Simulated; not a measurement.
TmCd

Input file:

```
crystal:
  lattice:
    - [3.6205361756, 0.0, 0.0]
    - [0.0, 3.6205361756, 0.0]
    - [0.0, 0.0, 3.6205361756]
  atoms:
    - { symbol: Tm, position: [0.5, 0.5, 0.5], spin: 2.0 }
    - { symbol: Cd, position: [0.0, 0.0, 0.0] }
hamiltonian:
  xc: pbe
  pseudopotentials: { kind: paw }
magnetization:
  spin_polarized: true
kpoints:
  mp_grid: { grid: [7, 7, 7] }
scf:
  occupations: { method: fermi_dirac, width: 0.05 }
output:
  forces: true
  stress: true
  eigenvalues: true
  write_density: true
  write_potential: true
  elf: true
  volumetric_format: npy
```

Command:

```sh
dft run input.yaml --threads 2 --pin off --max-ram 5120MiB --backend cpu --events-out ev --progress --plain --runs-dir out
```

Below, planes, directions and counts refer to the conventional cell (a = 3.62 Å, b = 3.62 Å, c = 3.62 Å, α = 90.00°, β = 90.00°, γ = 90.00°).

Space group Pm-3m; computed pressure about 7 GPa in this cell; the SCF solution may not be the lowest one; no Hubbard U on the f states and no spin–orbit coupling; the program warned that a lower state may break the symmetry and an open shell was started evenly filled; spin-polarised.

Theory: the program Kohn-Sham DFT of a periodic cell, PBE, built-in PAW.

The density is the valence pseudo-density of a PAW calculation; it isn't the true density close to the nuclei.

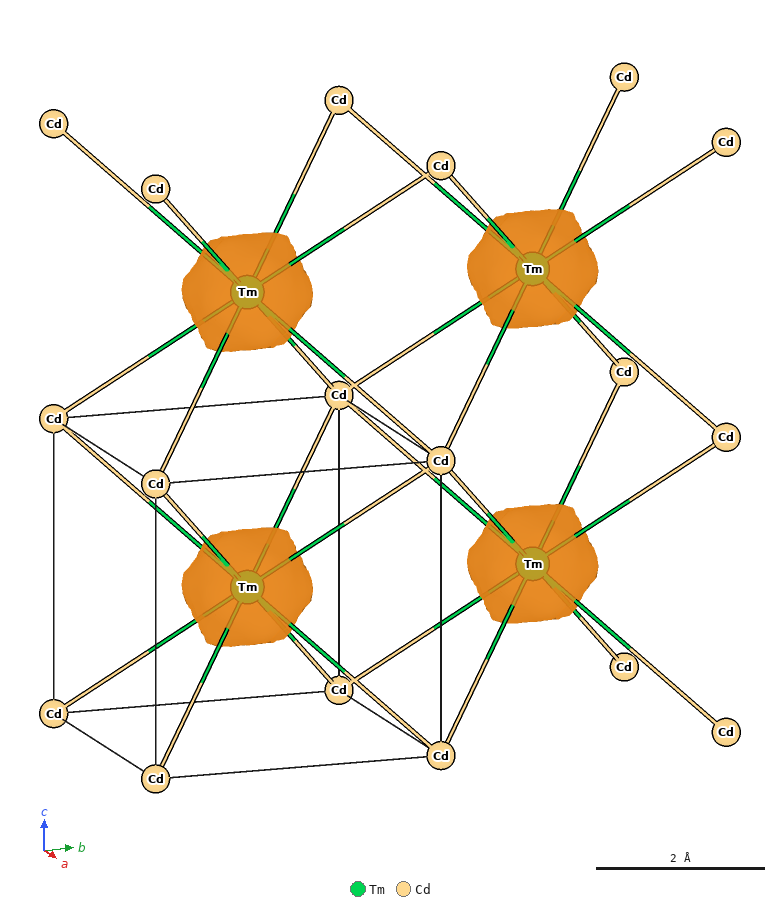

Figure 1. Isosurface of the spin density at +0.1 e/Å³ (orange), seen slightly off an axis. Sticks mark near contacts.

### Describe the spin distribution.

The spin density sits on Tm: +1.3 μB in one cell of 2 atoms: parallel moments, as they must be, since the calculation's own cell holds one magnetic site. The cell of the calculation (2 atoms) carries 1.4 μB of net spin moment.

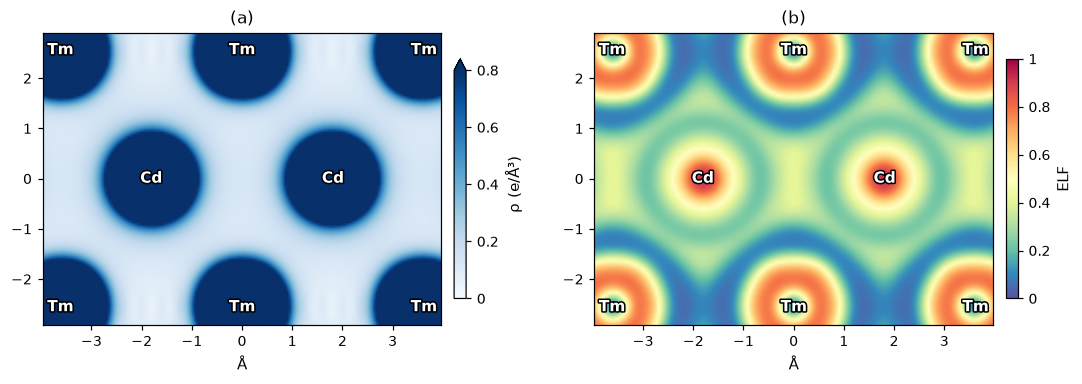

Figure 2. (a) valence electron density; (b) ELF on the (011̄) plane of the conventional cell.

### Interpret the plot.

- The section cuts through Tm and Cd sites.
- Tm–Cd (3.14 Å): the density is about 0.16 e/Å³ at the midpoint; the ELF is about 0.20 at the midpoint; no localised pair shows between them.
- Between the atoms the lowest density in this plane is 0.06 e/Å³.
- The features right at Tm and Cd lie inside the PAW spheres, where the map follows smoothed inner orbitals and isn't to be read closely.

The PBE single point behind this (2 atoms in its input) took 12 s of wall time on 2 threads of Intel Xeon at 2.6 GHz (Ice Lake), with a peak memory of 0.43 GiB. The host was shared with other jobs. The program was a development build.
